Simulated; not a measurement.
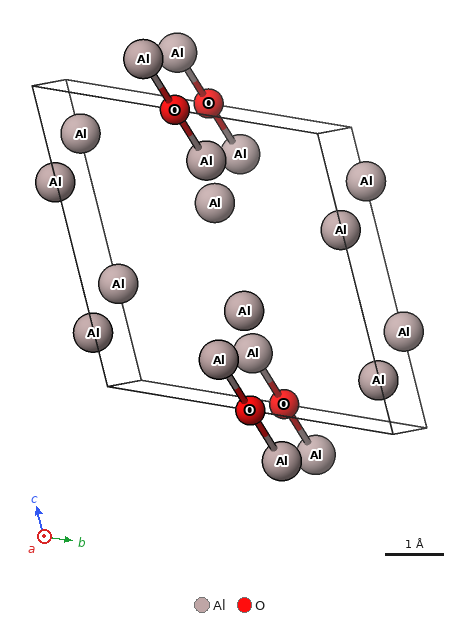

*The structure as given in the input (ball-and-stick view of the cell of the calculation, seen at an oblique angle).*

**Single-point calculation, with input and output: Al₈O**

Al₈O (defect cell, 9 atoms in the cell), computed with DFT PBE+D3(BJ), scalar-relativistic, plane waves, PAW, PAW set soft_1, no spin polarisation.

The structure derives from a Materials Project entry. Figures and captions count atoms from 1; the log counts them from 0 in places.

**Output**
```
Engine: dft, aarch64-unknown-linux-gnu
Pseudopotentials: kind: paw
Pseudopotential: Al, paw, valence charge 3, recommended cutoff 420 eV (normal), [file]
Pseudopotential: O, paw, valence charge 6, recommended cutoff 420 eV (normal), [file]
Functional definition: PBE
  parameter kappa = 0.804
  parameter beta = 0.06672455060314922
  exchange = pbe_x(kappa = kappa, mu = beta*pi^2/3)
  correlation = pbe_c(beta = beta)
Crystal: 9 atoms, lattice volume = 127.293 Å³
Basis set: ecut = 420 eV, 2495 PW (Γ), exchange–correlation on 80×80×80 points (8 copies of the dense FFT grid, shifted against one another)
Bands: 24, of which v1, the nominal top of the filled ones, is band 15 counted from 1 (14 counted from 0)
Symmetry: 2 space group operations
Space group: Cm (ITA 8), of the structure as read, at distance tolerance 5.0e-5 Å
k-points: 150 of 512 (time reversal used)
Non-local potential: Al, projectors of the file, l = 0: 2, l = 1: 2, l = 2: 1
Non-local potential: O, projectors of the file, l = 0: 2, l = 1: 2, l = 2: 1
PAW form: soft (Blöchl's): semilocal exchange-correlation on the pseudo side does not see the compensation charge
PAW one-centre angular grid: Al, 110 points (default); XC on 64 Gauss nodes
PAW one-centre angular grid: O, 110 points (default); XC on 64 Gauss nodes
Initial density: superposition of atomic densities (chi_scale 0.1, normalization cell, long waves kept (reshape's long-wave potential 0.19 eV rms))
Initial wavefunctions: pseudopotential atomic-orbital guess
Functional: x = pbe(κ = 0.804, μ = 0.2195149727645171), c = pbe(β = 0.06672455060314922)
SCF iter   1: F=—  HF=-4866.372728 eV  |F-HF|=—  |Δ(HF+E_count)|=         —  Δρ=4.43e-2  dr2=4.89e0  ethr=3.10e-3  ⟨swp⟩=7.4  Hψ=20991  notcnv=0
preconditioner: auto → Kerker (q_TF=auto, 2.144 Å⁻¹)  [metal: Δε(μ)=0.010 eV  Ē_g=7.655 eV  σ=0.150 eV  W_gap=0.04  n_scr=16 (ndim 8)  ℏωp=17.4 eV  f_vac=0.000  D(μ)=3.40/eV (n_scr^D=16)]
SCF iter   2: F=—  HF=-4865.441056 eV  |F-HF|=—  |Δ(HF+E_count)|=   9.32e-1  Δρ=2.79e-2  dr2=1.88e0  ethr=3.10e-3  ⟨swp⟩=3.0  Hψ=7906  notcnv=0  defer=354
SCF iter   3: F=—  HF=-4864.795513 eV  |F-HF|=—  |Δ(HF+E_count)|=   6.46e-1  Δρ=1.21e-2  dr2=1.83e-1  ethr=3.10e-3  ⟨swp⟩=2.1  Hψ=6596  notcnv=0  defer=351
SCF iter   4: F=—  HF=-4864.755470 eV  |F-HF|=—  |Δ(HF+E_count)|=   4.00e-2  Δρ=3.08e-3  dr2=9.58e-3  ethr=6.08e-4  ⟨swp⟩=2.1  Hψ=7236  notcnv=0  defer=345
SCF iter   5: F=—  HF=-4864.752755 eV  |F-HF|=—  |Δ(HF+E_count)|=   2.72e-3  Δρ=7.29e-4  dr2=4.61e-4  ethr=3.19e-5  ⟨swp⟩=2.1  Hψ=5875  notcnv=0  defer=345
SCF iter   6: F=—  HF=-4864.752636 eV  |F-HF|=—  |Δ(HF+E_count)|=   1.19e-4  Δρ=6.62e-5  dr2=6.71e-6  ethr=1.54e-6  ⟨swp⟩=2.6  Hψ=4936  notcnv=0  defer=345
SCF iter   7: F=—  HF=-4864.752603 eV  |F-HF|=—  |Δ(HF+E_count)|=   3.27e-5  Δρ=1.05e-5  dr2=1.49e-7  ethr=2.24e-8  ⟨swp⟩=2.2  Hψ=4982  notcnv=0  defer=345
SCF iter   8: F=-4864.752603 eV  HF=-4864.752603 eV  |F-HF|=9.64e-10  |Δ(HF+E_count)|=   3.33e-8  Δρ=1.35e-6  dr2=2.33e-9  ethr=3.33e-10  ⟨swp⟩=14.4  Hψ=25343  notcnv=0
SCF 1 converged in 8 iterations: F = -4864.752603 eV  dr2 = 2.33e-9
  greatest PAW one-centre occupation: 0.909 electrons in one spin orbital (limit 2), on the O atom at site 8 (counted from 0), in its partial waves of l = 0
```

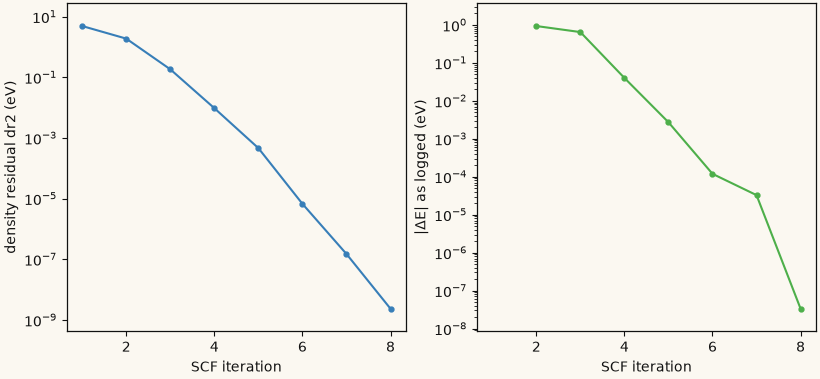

*Convergence of the self-consistent field: density residual dr2 and size of the energy change against the SCF iteration.*

The residual falls at every step.

```
SCF converged after 8 iterations
Free energy (F): -4864.752603 eV
Harris-Foulkes:  -4864.752603 eV  (|F-HF|=9.64e-10)
Internal energy: -4864.710621 eV  (E = F + TS)
E sigma→0 (E₀):  -4864.731612 eV
Entropy (-TS):   -0.041982 eV (-4.665 meV/atom)
Fermi energy:    9.005963 eV
--- Per-component energies (eV) ---
  E_band       = 78.833072
  E_kinetic    = 377.166762
  E_local      = -557.023131  (includes V_loc(G=0)·N_el)
  E_nonlocal   = 141.139180
  E_hartree    = 264.919949
  E_xc         = -380.520955
  E_vxc        = -334.115128  (∫ρ·V_xc dr)
  E_paw        = -3924.192374  (= ΣΔE_a)
  E_vpaw       = -78.175220  (= ΣTr[D̂ρ^β])
  E_aug_tail   = 0.000819  (compensation charges beyond the density's cutoff)
  E_ewald      = -783.170936
  E_disp       = -3.029936  (pairwise vdW)
  E_smearing   = -0.041982  (= −TS)
  E_closure    = 0.000000  (closes the sum)
  Σ components = -4864.752603   (vs F -4864.752603, Δ=0.00e0)
--- Forces (eV/Å), atoms counted from 1 ---
  atom   1  Al     0.90489033    -0.14243238     0.38226573
  atom   2  Al     0.32909510     0.85487420     0.38226573
  atom   3  Al    -8.86821913    -5.12006870    14.74551897
  atom   4  Al    -0.11058655    -0.06384718     0.24930564
  atom   5  Al     8.85391609     5.11181084   -14.70982376
  atom   6  Al     0.11081336     0.06397813    -0.24903098
  atom   7  Al    -0.90487513     0.14254006    -0.38231506
  atom   8  Al    -0.32899425    -0.85491488    -0.38231506
  atom   9  O      0.01396011     0.00805988    -0.03587116
  max |Σ_I F_I| component: 7.31e-8 eV/Å
--- Stress (GPa, compression-positive) ---
       21.199116       6.935714     -21.436650
        6.935714      13.190443     -12.376456
      -21.436651     -12.376456      44.386917
  P = ⅓ Tr σ = 26.2588 GPa (262.588 kbar)
--- Band table (eV; the first three rows and the last of 150) ---
  k-point 0: bands = ["-13.7423", "-1.7708", "-0.7418", "-0.1223", "0.4689", "3.8361", "4.3571", "4.3582", "4.7270", "4.8865", "5.2763", "5.4081", "5.5955", "6.5176", "6.9593", "8.5685", "8.6213", "10.5027", "10.6964", "11.0373", "12.6858", "15.5793", "16.0083", "16.1697"]
  k-point 1: bands = ["-13.7415", "-1.7564", "-0.7205", "-0.0976", "0.4425", "3.0353", "4.3076", "4.5654", "4.5700", "5.2592", "5.3026", "5.6893", "6.2037", "6.4625", "6.8433", "8.6899", "8.9872", "9.6512", "10.2897", "12.0259", "13.4127", "14.5222", "14.6606", "14.8056"]
  k-point 2: bands = ["-13.7395", "-1.7170", "-0.6668", "-0.0335", "0.3812", "2.1867", "4.1423", "4.3314", "4.5436", "5.4645", "5.5415", "5.8829", "6.9735", "7.1760", "7.4513", "8.5801", "8.9122", "9.0381", "10.7109", "12.9408", "13.0258", "13.0443", "13.4883", "14.5757"]
  k-point 149: bands = ["-13.7309", "-1.2089", "-0.8565", "0.0007", "0.8258", "1.6240", "2.1121", "2.9444", "3.9398", "3.9563", "7.4877", "8.2341", "8.2787", "8.7491", "9.1962", "9.9839", "10.0501", "10.4871", "12.1305", "12.6104", "12.6750", "13.1788", "13.6040", "13.6861"]
```

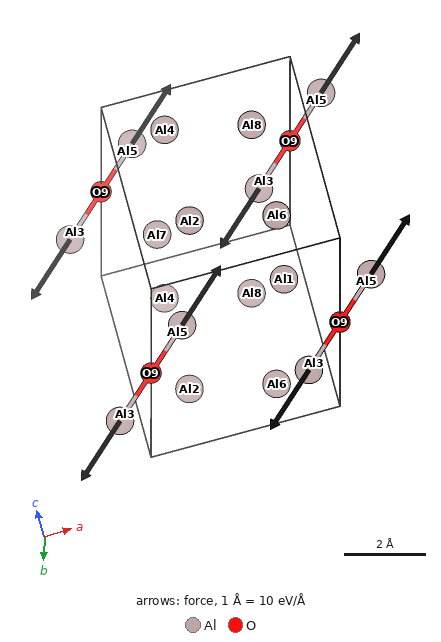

*Forces on the atoms as black arrows (ball-and-stick view of the cell of the calculation, seen at an oblique angle; atoms are numbered from 1 in the order of the input); the smallest are left out.*

The largest act on Al3 (17.95 eV/Å); Al5 (17.91 eV/Å). The geometry is not a stationary point of this energy.

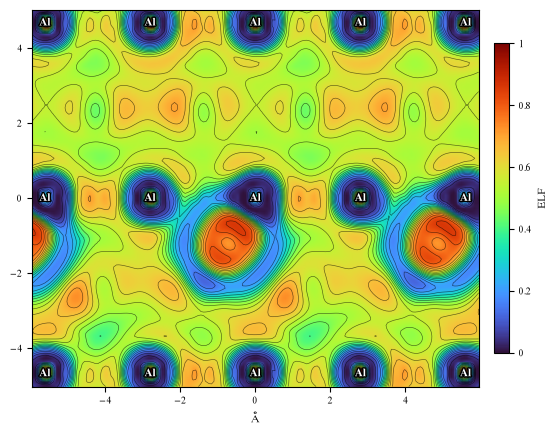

*Electron localisation function on the (110) plane of the calculation cell.*

The section cuts through Al sites. Core electrons are frozen (PAW), so the fields are smoothed inside the atomic spheres.

This output came from the following input.

**Input**
```yaml
crystal:
  lattice:
    - [-1.4017850509, 2.4279629295, -4.6750895444]
    - [-1.4017850509, 2.4279629295, 4.6750895444]
    - [5.6071402037, -1.0e-10, 0.0]
  atoms:
    - { symbol: Al, position: [0.7916666667, 0.5416666667, 0.3333333333] }
    - { symbol: Al, position: [0.2916666667, 0.0416666667, 0.3333333333] }
    - { symbol: Al, position: [0.7916666667, 0.5416666667, 0.8333333333] }
    - { symbol: Al, position: [0.2916666667, 0.0416666667, 0.8333333333] }
    - { symbol: Al, position: [0.2083333333, 0.4583333333, 0.1666666667] }
    - { symbol: Al, position: [0.7083333333, 0.9583333333, 0.1666666667] }
    - { symbol: Al, position: [0.2083333333, 0.4583333333, 0.6666666667] }
    - { symbol: Al, position: [0.7083333333, 0.9583333333, 0.6666666667] }
    - { symbol: O, position: [0.9999650415, 0.4999650415, 0.999930083] }
basis:
  ecutwfc: 420
kpoints:
  mp_grid: { grid: [8, 8, 8] }
hamiltonian:
  xc: pbe
  pseudopotentials: { kind: paw, paw: { folder: soft_1 } }
  dispersion: d3bj
scf:
  occupations: { method: gaussian, width: 0.15 }
output:
  forces: true
  stress: true
  eigenvalues: true
  write_density: true
  write_potential: true
  elf: true
  volumetric_format: npy
```

Launch command:
```bash
dft run input.yaml --threads 4 --pin off --max-ram 8192MiB --backend cpu --events-out ev --progress --plain --runs-dir out
```

**Results in brief**

| quantity | value |
| --- | --- |
| outcome | converged |
| electrons treated | 30 |
| free energy | −4864.7526 eV |
| Fermi energy | 9.006 eV |
| gap on the k-point mesh | none (metallic) |
| pressure | 26.26 GPa |
| largest force (length of the vector) | 17.952 eV/Å |
| hardware | 4 threads of Arm Neoverse N1, 98 GiB of memory available, shared host |
| wall time | 28 s (CPU time 1.8 min) |
| peak memory | 0.66 GiB |
